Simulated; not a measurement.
# How LiH (Fm-3m) expands on warming, part 2 of 4

How much does LiH expand with temperature?

Measurements to reproduce:
- heat capacity C_P per formula unit 28.1 J/mol/K and bulk modulus 33.7 GPa near room temperature (given in “High-Throughput Prediction of Finite-Temperature Properties using the Quasi-Harmonic Approximation”, 2016, arXiv:1603.06924)

DFT LDA, scalar-relativistic, plane waves, PAW (the session's first sound run).

So far. Step 2 (Probe on a coarse mesh): The start is under -4.1 GPa at this level and looks like an insulator or semiconductor on this mesh.

The database entry behind the starting cell differs from later determinations by our own check (the deuteride, about 0.2 % short), so it need not match the best structure at ambient conditions.

## Step 4: A second relaxation

The relaxation is run once more from where the first one ended, as the script does after a large change of volume or of the gap, with mesh and occupations reviewed.

The input, input.yaml:

```yaml
crystal:
  lattice:
    - [0.0, 1.9552887198, 1.9552887198]
    - [1.9552887198, 0.0, 1.9552887198]
    - [1.9552887198, 1.9552887198, 0.0]
  atoms:
    - { symbol: Li, position: [0.0, 0.0, 0.0] }
    - { symbol: H, position: [0.5, 0.5, 0.5] }
kpoints:
  mp_grid: { grid: [10, 10, 10] }
hamiltonian:
  xc: lda
scf:
  occupations: { method: gaussian, width: 0.02 }
output:
  forces: true
  stress: true
  eigenvalues: true
  write_density: true
  write_potential: true
  elf: true
  volumetric_format: npy
relax:
  adjacent_minimum: "off"
  f_tol: 0.005
  max_steps: 80
  cell: { stress_tol: 0.05 }
```

Started as:

```sh
$ dft run input.yaml --threads 4 --pin off --max-ram 16384MiB --backend cpu --events-out ev --progress --plain --runs-dir out
```

Numbers of over 12 decimals in the logs are rounded to 6 here.

The program printed:

```text
[...]
Crystal: 2 atoms, lattice volume = 14.951 Å³
Basis set: ecut = 420 eV, 283 PW (Γ)
Bands: 6, of which v1, the nominal top of the filled ones, is band 2 counted from 1 (1 counted from 0)
Symmetry: 48 space group operations
[...]
k-points: 47 of 1000
[...]
SCF iter   1: F=—  HF=-218.224410 eV  |F-HF|=—  |Δ(HF+E_count)|=         —  Δρ=1.27e-2  dr2=1.48e-2  ethr=1.77e-3  ⟨swp⟩=4.3  Hψ=2274  notcnv=0
[...]
SCF iter   6: F=-218.214454 eV  HF=-218.214454 eV  |F-HF|=1.99e-13  |Δ(HF+E_count)|=  2.17e-11  Δρ=8.47e-8  dr2=4.08e-13  ethr=2.29e-11  ⟨swp⟩=3.1  Hψ=937  notcnv=0
SCF 1 converged in 6 iterations: F = -218.214454 eV  dr2 = 4.08e-13
[...]
relax step   1: F+E_penalty+E_count = -218.21445412 eV  Δ(F+E_penalty+E_count) = +0.000e0 eV  max|allowed force component| = 2.038e-30 eV/Å  Δτ_max = 0.0000 Å  P = -0.050 GPa  Ω = 14.951 Å³  (6 SCF iters, accepted)
[...]
SCF iter   1: F=—  HF=-218.214455 eV  |F-HF|=—  |Δ(HF+E_count)|=         —  Δρ=1.07e-7  dr2=6.59e-13  ethr=8.43e-8  ⟨swp⟩=2.6  Hψ=3050  notcnv=0
eigensolver tolerance schedule: the retry pair's looser diagonalisation over-reported the residual by 5117511.75 of it (diagonalisation noise at an unbounded share of the residual, at the tolerance the schedule requests for it); recorded, not acted on — ethr = c·dr2/N_el stays at c = 1.0e-1
[...]
SCF iter   2: F=—  HF=-218.214454 eV  |F-HF|=—  |Δ(HF+E_count)|=   8.93e-7  Δρ=4.58e-8  dr2=9.84e-14  ethr=1.00e-12  ⟨swp⟩=5.0  Hψ=1096  notcnv=0
SCF iter   3: F=-218.214454 eV  HF=-218.214454 eV  |F-HF|=2.84e-14  |Δ(HF+E_count)|=  2.84e-14  Δρ=2.81e-8  dr2=3.86e-14  ethr=1.00e-12  ⟨swp⟩=2.0  Hψ=799  notcnv=0
SCF 2 converged in 3 iterations: F = -218.214454 eV  dr2 = 3.86e-14
relax step   2: F+E_penalty+E_count = -218.21445412 eV  Δ(F+E_penalty+E_count) = +2.842e-14 eV  max|allowed force component| = 3.501e-30 eV/Å  Δτ_max = 0.0000 Å  P = -0.050 GPa  Ω = 14.951 Å³  stress off target by 4.97e-2 GPa  SCF on the basis re-selected at this cell (its energy is not comparable with the rows above)  (3 SCF iters)
[...]
SCF converged after 3 iterations
Free energy (F): -218.214454 eV
[...]
Internal energy: -218.214454 eV  (E = F + TS)
E sigma→0 (E₀):  -218.214454 eV
Fermi energy:    2.406086 eV
[...]
--- Stress (GPa, compression-positive) ---
       -0.049706       0.000000      -0.000000
       -0.000000      -0.049706       0.000000
       -0.000000      -0.000000      -0.049706
  P = ⅓ Tr σ = -0.0497 GPa (-0.497 kbar)
--- Band table (eV; the first three rows and the last of 47) ---
[...]
--- Relaxed structure (1 steps of the walk, 1 accepted, 1 SCFs on fresh bases) ---
[...]
cell:  # Å, volume = 14.9507 Å³
    - [0.0, 1.9552887198, 1.9552887198]
    - [1.9552887198, 0.0, 1.9552887198]
    - [1.9552887198, 1.9552887198, 0.0]
  atoms:
    - { symbol: Li, position: [0.0, 0.0, 0.0] }
    - { symbol: H, position: [0.500000, 0.500000, 0.500000] }
```

Elapsed: 0.26 s, on 4 threads of Intel Xeon 6975P-C (Granite Rapids), shared host; peak memory 0.33 GiB; 0.64 s of CPU time.

Little changed from the start: no atom moved by 0.005 Å and no cell edge by 0.1 %.

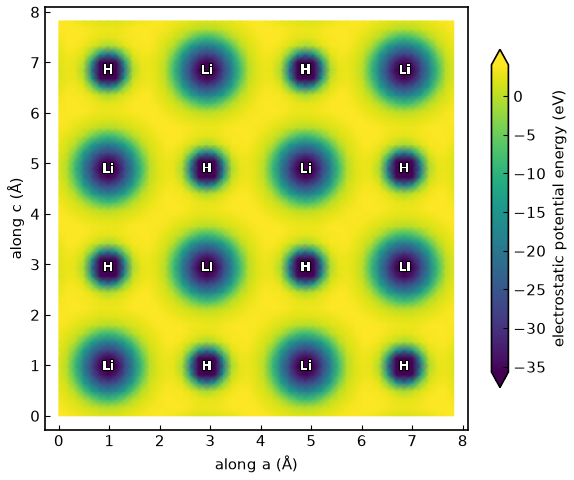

Electrostatic potential energy in the ac plane of the conventional cell at fractional y = 0.000, with atoms of Li and H within 0.2 Å of it. With pseudopotentials it is smooth inside the atoms' cores, unlike the true potential. The map starts off the cell's origin, so that atoms lie inside it.

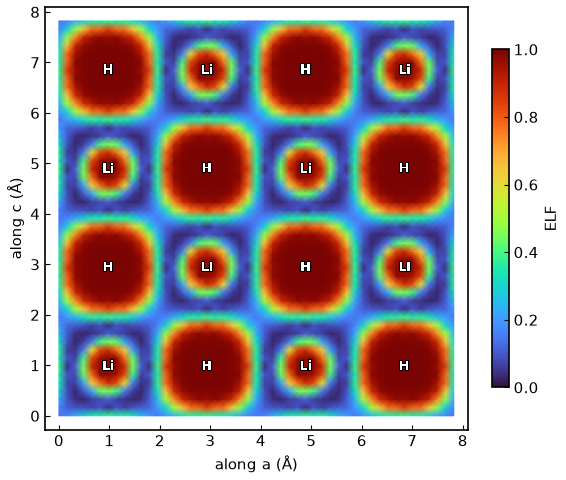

ELF in the ac plane of the conventional cell at fractional y = 0.000, with atoms of Li and H within 0.2 Å of it. It is the smooth field of the valence electrons, not physical close to the nuclei. The map starts off the cell's origin, so that atoms lie inside it.

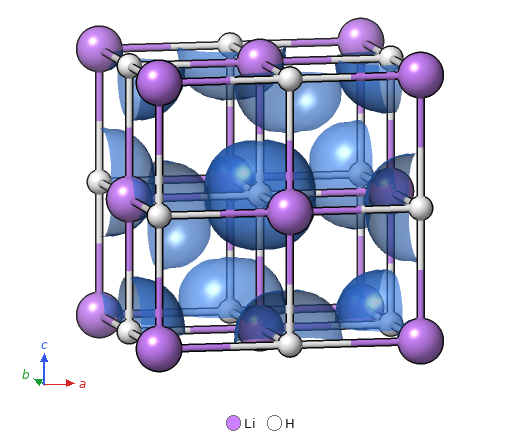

Surface of ELF = 0.85.

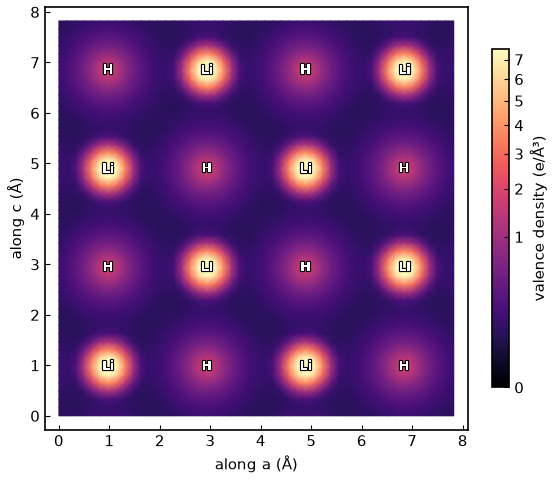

Valence density in the ac plane of the conventional cell at fractional y = 0.000, with atoms of Li and H within 0.2 Å of it. It is the smooth field of the valence electrons, not physical close to the nuclei. The map starts off the cell's origin, so that atoms lie inside it. The colour scale is stretched toward low values.

## Step 5: Relaxing to small residual forces and stress

The thresholds are tightened for a last relaxation ahead of the phonons, and where mesh or smearing change with them the cell follows.

input.yaml, the sections that differ from step 4:

```yaml
kpoints:
  mp_grid: { grid: [12, 12, 12] }
scf:
  occupations: { method: fixed }
output:
  forces: true
  stress: true
  eigenvalues: true
relax:
  adjacent_minimum: "off"
  f_tol: 0.001
  max_steps: 60
  cell: { stress_tol: 0.01 }
# crystal, hamiltonian: as in step 4
```

The program printed:

```text
[...]
Crystal: 2 atoms, lattice volume = 14.951 Å³
Basis set: ecut = 420 eV, 283 PW (Γ)
Bands: 6, of which v1, the nominal top of the filled ones, is band 2 counted from 1 (1 counted from 0)
Symmetry: 48 space group operations
[...]
k-points: 72 of 1728
[...]
P = ⅓ Tr σ = -0.0006 GPa (-0.006 kbar)
--- Band table (eV; the first three rows and the last of 72) ---
[...]
--- Relaxed structure (3 steps of the walk, 3 accepted, 1 SCFs on fresh bases) ---
[...]
cell:  # Å, volume = 14.9318 Å³
    - [0, 1.954464, 1.954464]
    - [1.954464, 0, 1.954464]
    - [1.954464, 1.954464, 0]
  atoms:
    - { symbol: Li, position: [0, 0, 0] }
    - { symbol: H, position: [0.500000, 0.500000, 0.500000] }
[key lines of the parts left out:]
SCF converged after 4 iterations
Free energy (F): -218.214487 eV
Fermi energy:    1.142785 eV
```

The job ended after 0.49 s (4 threads; peak memory 0.34 GiB).

Little changed from the start: no atom moved by 0.005 Å and no cell edge by 0.1 %.

Numbers from this step:

```
pressure          : -6.43e-4 GPa
gap on the k-mesh : 2.540 eV
volume per atom   : 7.466 Å³
```

The residual pressure is -6.4e-4 GPa, small enough for phonons.

## Step 6: Phonons on strained cells, functional LDA, q-mesh 2×2×2

The study relaxes the crystal at several strains, solves the phonons on some of them and minimises the free energy at each temperature (static energy, vibrations, the electrons in a metal, and PV under a set pressure); the q-mesh sets how far the force constants reach.

input.yaml, the sections that differ from step 5:

```yaml
crystal:
  lattice:
    - [0.0, 1.9544637562, 1.9544637562]
    - [1.9544637562, 0.0, 1.9544637562]
    - [1.9544637562, 1.9544637562, 0.0]
  atoms:
    - { symbol: Li, position: [0.0, 0.0, 0.0] }
    - { symbol: H, position: [0.5, 0.5, 0.5] }
output:
  eigenvalues: true
phonons:
  method: dfpt
  qmesh: [2, 2, 2]
  temperatures: { t_max: 500.0, t_step: 25 }
  thermal_expansion: {}
# kpoints, hamiltonian, scf: as in step 5
# relax: removed
```

The program printed:

```text
[...]
Crystal: 2 atoms, lattice volume = 14.932 Å³
Basis set: ecut = 487.2 eV, 339 PW (Γ), exchange–correlation on 40×40×40 points (8 copies of the dense FFT grid, shifted against one another)
Bands: 6, of which v1, the nominal top of the filled ones, is band 2 counted from 1 (1 counted from 0)
Symmetry: 48 space group operations
[...]
k-points: 72 of 1728
[...]
SCF iter   1: F=—  HF=-218.225796 eV  |F-HF|=—  |Δ(HF+E_count)|=         —  Δρ=1.26e-2  dr2=1.48e-2  ethr=1.77e-3  ⟨swp⟩=3.4  Hψ=2895  notcnv=0  defer=123
[...]
SCF iter   6: F=-218.215835 eV  HF=-218.215835 eV  |F-HF|=1.14e-13  |Δ(HF+E_count)|=  3.76e-11  Δρ=1.10e-7  dr2=6.71e-13  ethr=1.00e-12  ⟨swp⟩=5.3  Hψ=1398  notcnv=0
SCF 1 converged in 6 iterations: F = -218.215835 eV  dr2 = 6.71e-13
[...]
relax step   1: F+E_penalty+E_count = -218.21583547 eV  Δ(F+E_penalty+E_count) = +0.000e0 eV  max|allowed force component| = 5.043e-31 eV/Å  Δτ_max = 0.0000 Å  (6 SCF iters, accepted)
SCF converged after 6 iterations
Free energy (F): -218.215835 eV
[...]
Internal energy: -218.215835 eV  (E = F + TS)
E sigma→0 (E₀):  -218.215835 eV
Fermi energy:    1.142643 eV
[...]
--- Stress (GPa, compression-positive) ---
       -0.015106       0.000000       0.000000
        0.000000      -0.015106       0.000000
        0.000000       0.000000      -0.015106
  P = ⅓ Tr σ = -0.0151 GPa (-0.151 kbar)
--- Band table (eV; the first three rows and the last of 72) ---
[...]
── thermal expansion: 3 new cells, 3 in all ──
thermal expansion: relaxation of cell 2
thermal expansion: relaxation of cell 3
── thermal expansion: 2 new cells, 5 in all ──
thermal expansion: relaxation of cell 4
thermal expansion: lower-state search of cell 4
thermal expansion: phonons of cell 4
thermal expansion: relaxation of cell 5
thermal expansion: phonons of cell 5
── thermal expansion: 8 new cells, 13 in all ──
thermal expansion: relaxation of cell 6
thermal expansion: relaxation of cell 7
thermal expansion: relaxation of cell 8
thermal expansion: relaxation of cell 9
thermal expansion: relaxation of cell 10
thermal expansion: relaxation of cell 11
thermal expansion: relaxation of cell 12
thermal expansion: relaxation of cell 13
thermal expansion: phonons of cell 6
thermal expansion: phonons of cell 7
thermal expansion: phonons of cell 8
thermal expansion: phonons of cell 9
thermal expansion: phonons of cell 10
WARN: thermal expansion: narrow_supercell: the supercell is narrow for a crystal that has a band gap and may be polar, so the expansion can be far off: type phonons.supercell or phonons.qmesh [4, 4, 4] or more in a new run
--- Relaxed structure (1 steps of the walk, 1 accepted, 0 SCFs on fresh bases) ---
  F+E_penalty+E_count = -218.21583547 eV   max|allowed force component| = 5.043e-31 eV/Å
  atoms:
    - { symbol: Li, position: [0.0, 0.0, 0.0] }
    - { symbol: H, position: [0.5, 0.5, 0.5] }
--- Thermal expansion: 13 cells in 3 rounds, 0 GPa ---
  no lower state was reached at cell 4
  without vibrations: a 2.76368, b 2.76368, c 2.76368 Å, V 14.9261 Å³, B 40.62 GPa
  at 0 K: a 2.82160, b 2.82160, c 2.82160 Å, V 15.8845 Å³, B 35.91 GPa
  zero-point expansion: a +2.096, b +2.096, c +2.096, V +6.420 %
      T/K        a/Å        b/Å        c/Å       V/Å³ | expansion of a, b, c, V (1e-6/K)   | that of V in the mean from 25 °C | C_P, C_V (J/mol K of the cell) | B_T, B_S (GPa)
     0.00    2.82160    2.82160    2.82160    15.8845 |    0.00    0.00    0.00    0.00 |   41.88 |     0.000     0.000 |    35.91    35.91
    50.00    2.82162    2.82162    2.82162    15.8847 |    0.61    0.61    0.61    1.83 |   50.26 |     0.575     0.575 |    35.90    35.90
   100.00    2.82206    2.82206    2.82206    15.8922 |    6.46    6.46    6.46   19.37 |   60.61 |     5.747     5.734 |    35.78    35.86
   150.00    2.82351    2.82351    2.82351    15.9167 |   14.01   14.01   14.01   42.04 |   70.78 |    12.440    12.350 |    35.44    35.70
   200.00    2.82598    2.82598    2.82598    15.9585 |   20.88   20.88   20.88   62.64 |   80.33 |    18.523    18.260 |    34.94    35.44
   250.00    2.82938    2.82938    2.82938    16.0162 |   27.09   27.09   27.09   81.28 |   89.33 |    24.003    23.457 |    34.30    35.10
   298.15    2.83345    2.83345    2.83345    16.0853 |   32.49   32.49   32.49   97.48 |       - |    28.690    27.768 |    33.58    34.70
   325.00    2.83603    2.83603    2.83603    16.1293 |   35.27   35.27   35.27  105.81 |  101.82 |    31.043    29.872 |    33.15    34.45
   375.00    2.84138    2.84138    2.84138    16.2208 |   40.05   40.05   40.05  120.14 |  109.57 |    34.953    33.246 |    32.28    33.94
   425.00    2.84739    2.84739    2.84739    16.3239 |   44.42   44.42   44.42  133.26 |  116.94 |    38.319    35.993 |    31.35    33.37
   475.00    2.85401    2.85401    2.85401    16.4382 |   48.51   48.51   48.51  145.54 |  124.03 |    41.243    38.219 |    30.36    32.76
   500.00    2.85755    2.85755    2.85755    16.4993 |   50.50   50.50   50.50  151.50 |  127.50 |    42.572    39.169 |    29.84    32.44
  the static fit leaves 0.001 meV an atom of the energies and, of the stresses, 0.000 GPa of each cell's largest along a strain (root mean squares over the cells), whose Pulay part it has at -0.025 GPa
  vibrations' free energy: its fit leaves 0.0000 meV an atom at the most
  the electrons' free energy at temperature is not in it: every band gap is over 0.52 eV
  free energies summed between the sampled wave vectors
  estimated error of the fitted expansion in any direction: up to 0.050e-6/K, at 500 K (an estimate, not a bound: it was exceeded on models of known expansion)
  by sums over the sampled wave vectors an expansion of the volume parts by up to 4.22e-6/K
  by a static energy of one degree less an expansion of the volume parts by up to 0.16e-6/K
  the FFT grids of the static calculations differ: 20 × 20 × 20, 24 × 24 × 24
  band gaps on the cells' k-points are 2.507 to 2.683 eV
  narrow_supercell: the supercell is narrow for a crystal that has a band gap and may be polar, so the expansion can be far off: type phonons.supercell or phonons.qmesh [4, 4, 4] or more in a new run
```

Run time: 24 s. Hardware: 4 threads; peak memory 0.55 GiB.

This step gave:

```yaml
pressure: -0.01511 GPa
volume_expansion_coefficient_at_298_k: 97.48 1e-6/K
c_p_at_298_k: 14.35 J/mol-atom/K
entropy_at_298_k: 9.638 J/mol-atom/K
isothermal_bulk_modulus_at_298_k: 33.58 GPa
grueneisen_parameter_at_298_k: 1.142
volume_at_298_k: 8.043 Å³/atom
principal_linear_expansion_coefficients_at_298_k: 32.49, 32.49, 32.49 1e-6/K
```

Strained cells of the study; zero-point energy where phonons were solved; the pressures are stresses at a fixed cutoff and can carry an offset from the finite basis. Expansion cells, by row:

| cell | \|a\| (Å) | \|b\| (Å) | \|c\| (Å) | V (Å³/atom) | E - E_lowest (meV/atom) | pressure, compression positive (GPa) | gap (eV) | zero-point energy (meV/atom) |
| --- | --- | --- | --- | --- | --- | --- | --- | --- |
| 1 | 2.764 | 2.764 | 2.764 | 7.466 | 0 | -0.04 | 2.54 | - |
| 2 | 2.786 | 2.786 | 2.786 | 7.646 | 0.553 | -0.971 | 2.565 | - |
| 3 | 2.742 | 2.742 | 2.742 | 7.29 | 0.53 | 0.969 | 2.514 | - |
| 4 | 2.764 | 2.764 | 2.764 | 7.464 | 0 | -0.03 | 2.539 | 117.3 |
| 5 | 2.778 | 2.778 | 2.778 | 7.577 | 0.215 | -0.622 | 2.555 | 115.6 |
| 6 | 2.789 | 2.789 | 2.789 | 7.667 | 0.676 | -1.068 | 2.567 | 114.2 |
| 7 | 2.814 | 2.814 | 2.814 | 7.875 | 2.66 | -2.016 | 2.593 | 111.2 |
| 8 | 2.839 | 2.839 | 2.839 | 8.088 | 5.905 | -2.878 | 2.618 | 108.2 |
| 9 | 2.864 | 2.864 | 2.864 | 8.308 | 10.36 | -3.66 | 2.642 | 105.2 |
| 10 | 2.89 | 2.89 | 2.89 | 8.533 | 15.99 | -4.369 | 2.664 | 102.2 |
| 11 | 2.736 | 2.736 | 2.736 | 7.244 | 0.852 | 1.247 | 2.507 | - |
| 12 | 2.75 | 2.75 | 2.75 | 7.353 | 0.212 | 0.592 | 2.523 | - |
| 13 | 2.913 | 2.913 | 2.913 | 8.739 | 21.97 | -4.942 | 2.683 | - |

Quasi-harmonic; a, b, c are the run's own cell vectors. Expansion, by row:

| T (K) | a (Å) | b (Å) | c (Å) | alpha (deg) | beta (deg) | gamma (deg) | cell volume (Å³/cell) | alpha_a (1e-6/K) | alpha_b (1e-6/K) | alpha_c (1e-6/K) | alpha_V (1e-6/K) | C_P (J/mol-atom/K) | C_V (J/mol-atom/K) | S (J/mol-atom/K) | B_T (GPa) | B_S (GPa) | Grueneisen | extrapolation | fit error (1e-6/K) |
| --- | --- | --- | --- | --- | --- | --- | --- | --- | --- | --- | --- | --- | --- | --- | --- | --- | --- | --- | --- |
| 0 | 2.822 | 2.822 | 2.822 | 60 | 60 | 60 | 15.88 | 0 | 0 | 0 | 0 | 0 | 0 | 0 | 35.91 | 35.91 | - | 0 | 0 |
| 25 | 2.822 | 2.822 | 2.822 | 60 | 60 | 60 | 15.88 | 0.03 | 0.03 | 0.03 | 0.1 | 0.019 | 0.019 | 0.005 | 35.91 | 35.91 | 0.916 | 0 | 0 |
| 50 | 2.822 | 2.822 | 2.822 | 60 | 60 | 60 | 15.88 | 0.61 | 0.61 | 0.61 | 1.83 | 0.288 | 0.288 | 0.071 | 35.9 | 35.9 | 1.092 | 0 | 0 |
| 75 | 2.822 | 2.822 | 2.822 | 60 | 60 | 60 | 15.89 | 2.9 | 2.9 | 2.9 | 8.7 | 1.302 | 1.301 | 0.352 | 35.86 | 35.89 | 1.147 | 0 | 0 |
| 100 | 2.822 | 2.822 | 2.822 | 60 | 60 | 60 | 15.89 | 6.46 | 6.46 | 6.46 | 19.37 | 2.873 | 2.867 | 0.935 | 35.78 | 35.86 | 1.157 | 0 | 0.01 |
| 125 | 2.823 | 2.823 | 2.823 | 60 | 60 | 60 | 15.9 | 10.3 | 10.3 | 10.3 | 30.89 | 4.574 | 4.553 | 1.759 | 35.63 | 35.79 | 1.157 | 0 | 0.01 |
| 150 | 2.824 | 2.824 | 2.824 | 60 | 60 | 60 | 15.92 | 14.01 | 14.01 | 14.01 | 42.04 | 6.22 | 6.175 | 2.74 | 35.44 | 35.7 | 1.156 | 0 | 0.01 |
| 175 | 2.825 | 2.825 | 2.825 | 60 | 60 | 60 | 15.94 | 17.53 | 17.53 | 17.53 | 52.6 | 7.78 | 7.698 | 3.817 | 35.21 | 35.58 | 1.154 | 0 | 0.01 |
| 200 | 2.826 | 2.826 | 2.826 | 60 | 60 | 60 | 15.96 | 20.88 | 20.88 | 20.88 | 62.64 | 9.262 | 9.13 | 4.953 | 34.94 | 35.44 | 1.152 | 0 | 0.02 |
| 225 | 2.828 | 2.828 | 2.828 | 60 | 60 | 60 | 15.99 | 24.06 | 24.06 | 24.06 | 72.19 | 10.67 | 10.47 | 6.126 | 34.63 | 35.28 | 1.149 | 0 | 0.02 |
| 250 | 2.829 | 2.829 | 2.829 | 60 | 60 | 60 | 16.02 | 27.09 | 27.09 | 27.09 | 81.28 | 12 | 11.73 | 7.32 | 34.3 | 35.1 | 1.146 | 0 | 0.02 |
| 275 | 2.831 | 2.831 | 2.831 | 60 | 60 | 60 | 16.05 | 29.97 | 29.97 | 29.97 | 89.9 | 13.26 | 12.89 | 8.523 | 33.94 | 34.9 | 1.144 | 0 | 0.02 |
| 298.1 | 2.833 | 2.833 | 2.833 | 60 | 60 | 60 | 16.09 | 32.49 | 32.49 | 32.49 | 97.48 | 14.35 | 13.88 | 9.638 | 33.58 | 34.7 | 1.142 | 0 | 0.03 |
| 300 | 2.834 | 2.834 | 2.834 | 60 | 60 | 60 | 16.09 | 32.69 | 32.69 | 32.69 | 98.07 | 14.43 | 13.96 | 9.727 | 33.55 | 34.68 | 1.142 | 0 | 0.03 |
| 325 | 2.836 | 2.836 | 2.836 | 60 | 60 | 60 | 16.13 | 35.27 | 35.27 | 35.27 | 105.8 | 15.52 | 14.94 | 10.93 | 33.15 | 34.45 | 1.14 | 0 | 0.03 |
| 350 | 2.839 | 2.839 | 2.839 | 60 | 60 | 60 | 16.17 | 37.72 | 37.72 | 37.72 | 113.2 | 16.54 | 15.82 | 12.11 | 32.72 | 34.2 | 1.14 | 0 | 0.03 |
| 375 | 2.841 | 2.841 | 2.841 | 60 | 60 | 60 | 16.22 | 40.05 | 40.05 | 40.05 | 120.1 | 17.48 | 16.62 | 13.29 | 32.28 | 33.94 | 1.14 | 0 | 0.03 |
| 400 | 2.844 | 2.844 | 2.844 | 60 | 60 | 60 | 16.27 | 42.28 | 42.28 | 42.28 | 126.8 | 18.35 | 17.35 | 14.44 | 31.82 | 33.66 | 1.14 | 0 | 0.04 |
| 425 | 2.847 | 2.847 | 2.847 | 60 | 60 | 60 | 16.32 | 44.42 | 44.42 | 44.42 | 133.3 | 19.16 | 18 | 15.58 | 31.35 | 33.37 | 1.141 | 0 | 0.04 |
| 450 | 2.851 | 2.851 | 2.851 | 60 | 60 | 60 | 16.38 | 46.49 | 46.49 | 46.49 | 139.5 | 19.91 | 18.58 | 16.7 | 30.86 | 33.07 | 1.142 | 0 | 0.04 |
| 475 | 2.854 | 2.854 | 2.854 | 60 | 60 | 60 | 16.44 | 48.51 | 48.51 | 48.51 | 145.5 | 20.62 | 19.11 | 17.79 | 30.36 | 32.76 | 1.144 | 0 | 0.05 |
| 500 | 2.858 | 2.858 | 2.858 | 60 | 60 | 60 | 16.5 | 50.5 | 50.5 | 50.5 | 151.5 | 21.29 | 19.58 | 18.87 | 29.84 | 32.44 | 1.147 | 0 | 0.05 |

Table of expansion coefficient by temperature; values in 1e-6/K:

| temperature (K) | volume | principal 1 |
| --- | --- | --- |
| 0 | 0 | 0 |
| 25 | 0.1 | 0.03 |
| 50 | 1.83 | 0.61 |
| 75 | 8.7 | 2.9 |
| 100 | 19.4 | 6.46 |
| 125 | 30.9 | 10.3 |
| 150 | 42.0 | 14.0 |
| 175 | 52.6 | 17.5 |
| 200 | 62.6 | 20.9 |
| 225 | 72.2 | 24.1 |
| 250 | 81.3 | 27.1 |
| 275 | 89.9 | 30.0 |
| 298 | 97.5 | 32.5 |
| 300 | 98.1 | 32.7 |
| 325 | 106 | 35.3 |
| 350 | 113 | 37.7 |
| 375 | 120 | 40.0 |
| 400 | 127 | 42.3 |
| 425 | 133 | 44.4 |
| 450 | 139 | 46.5 |
| 475 | 146 | 48.5 |
| 500 | 152 | 50.5 |

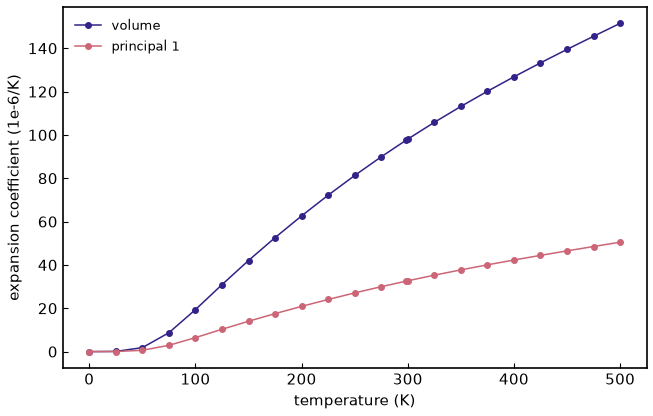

Expansion coefficient against temperature.

At 298 K the volume expansion is 97.5 × 10⁻⁶/K and B_T is 33.6 GPa. The log warns that this q-mesh is too narrow, so the figure can be far off. The program raised the cutoff to 487.2 eV by itself: with no cutoff typed, the study takes about 1.16 times the default for its relaxations and scales it with the volume for the phonons.

(Continued in part 3 of 4.)

[Logs are printed without paths, hosts, clocks, repeated set-up lines and the standing remarks that a program may print on its own settings, such as how far it seeks lower states.]

[Hosts, paths, dates, database ids (printed as entryN), source tags and the programs' standing remarks are cut or masked in the printed files.]

[A step with changed settings may run another functional than the one named; its input shows which.]
